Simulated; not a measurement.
CH₂ClMg (charge +1): single-point calculation

- system: CH₂ClMg, charge +1, SMILES [CH2+][Mg][Cl]
- method: RHF-CCSD(T), frozen core/def2-TZVPP

The geometry is a minimum found at another level. The geometry comes from this level: PBE0-D4/def2-TZVP.

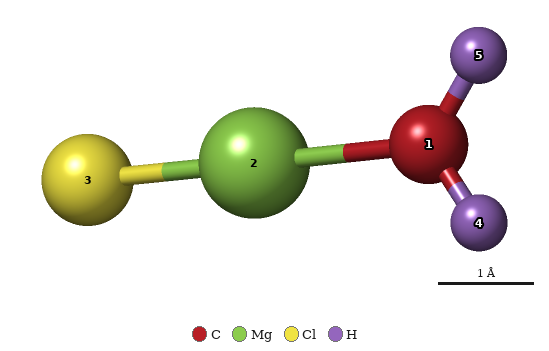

The structure (ball-and-stick view, seen at a tilt; atoms are numbered from 1 in the order of the input). Sticks mark near contacts. Bond lengths as drawn: Cl–Mg 2.13 Å, C–H 1.10 Å and C–Mg 2.22 Å.

### Input file
```yaml
crystal:
  periodic: [false, false, false]
  atoms:
    - {symbol: C, position_ang: [-0.713156, 0.648207, -0.438751]}
    - {symbol: Mg, position_ang: [0.784549, -0.714423, 0.479082]}
    - {symbol: Cl, position_ang: [2.217659, -2.015448, 1.365230]}
    - {symbol: H, position_ang: [-1.155793, 0.534587, -1.437235]}
    - {symbol: H, position_ang: [-1.133269, 1.547077, 0.031675]}
basis:
  gaussian: {orbitals: def2-TZVPP}
total_charge: 1
correlation: {method: ccsd_t}
```

Run on 2 threads of Arm Neoverse V2, 23 GiB of memory available, shared host.

Launch command:
```bash
dft run in.yaml --threads 2 --pin off --events-out ev --progress --plain --max-ram 4352MiB
```

### Output
```
Functional definition: HF
  name "HF"
  cite "Fock, Z. Phys. 61, 126 (1930) doi:10.1007/BF01340294"
  parent pbe
  exchange = exact_x
  correlation = 0
868 factors; integrals over basis functions are off by at most 9.0e-4 eV
mean field evaluation 1: about -18988.3928 eV, gradient 2.9e1 eV
mean field evaluation 2: about -18988.4413 eV, gradient 2.8e1 eV
mean field evaluation 4: about -18990.9080 eV, gradient 1.7e0 eV
mean field evaluation 8: about -18990.9331 eV, gradient 1.1e-1 eV
mean field evaluation 16: about -18990.5391 eV, gradient 1.3e1 eV
mean field -18990.93317428 eV, -697.9039216380 hartree, gradient 2.3e-6 eV, S^2 0.000000; 0 other end points of the search recorded, 0 dependent functions left out; unrestricted orbitals would lower it
7 core orbitals not correlated: weight in the atoms' cores, before any rotation towards them, 1.000 or more for the frozen orbitals, at most 0.000 for the correlated occupied ones
reference -18990.93317428 eV, -697.9039216380 hartree; 11, 11 occupied and 115, 115 virtual orbitals, 868 factors
second order -13.61062313 eV of doubles, -0.00000000 eV of singles
cycle   1  -14.47515547 eV  change   -8.6e-1 eV  update   6.2e-2
cycle   2  -14.76833008 eV  change   -2.9e-1 eV  update   2.2e-2
cycle   3  -14.81076260 eV  change   -4.2e-2 eV  update   1.1e-2
cycle   4  -14.80734634 eV  change    3.4e-3 eV  update   4.4e-3
cycle   5  -14.80685958 eV  change    4.9e-4 eV  update   2.2e-3
cycle   6  -14.80741113 eV  change   -5.5e-4 eV  update   1.1e-3
cycle   7  -14.80771452 eV  change   -3.0e-4 eV  update   5.9e-4
cycle   8  -14.80777315 eV  change   -5.9e-5 eV  update   2.6e-4
cycle   9  -14.80780944 eV  change   -3.6e-5 eV  update   1.0e-4
cycle  10  -14.80782046 eV  change   -1.1e-5 eV  update   6.0e-5
cycle  11  -14.80781275 eV  change    7.7e-6 eV  update   3.5e-5
cycle  12  -14.80780149 eV  change    1.1e-5 eV  update   2.1e-5
```

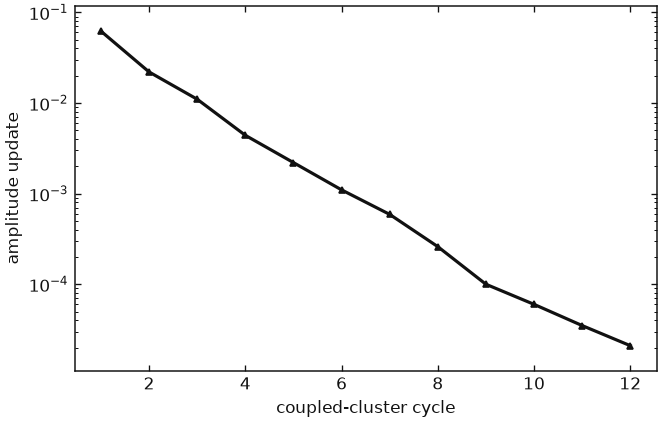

Convergence of the coupled-cluster equations: amplitude update against the coupled-cluster cycle. The residual falls at every step.

```
perturbative correction -0.39322127 eV, -0.0144506152 hartree
Total energy: -19006.13419704 eV, -698.4625489209 hartree
```

### Results in brief

| quantity | value |
| --- | --- |
| outcome | converged |
| total energy | −19006.1342 eV |
| mean-field energy | −18990.9332 eV |
| CCSD correlation | −14.8078 eV |
| (T) correction | −0.3932 eV |
| T1 diagnostic | 0.007 |
| SCF solution under orbital rotations | stable within restricted orbitals |
| wall time | 12 s (CPU time 22 s) |
| peak memory | 0.72 GiB |
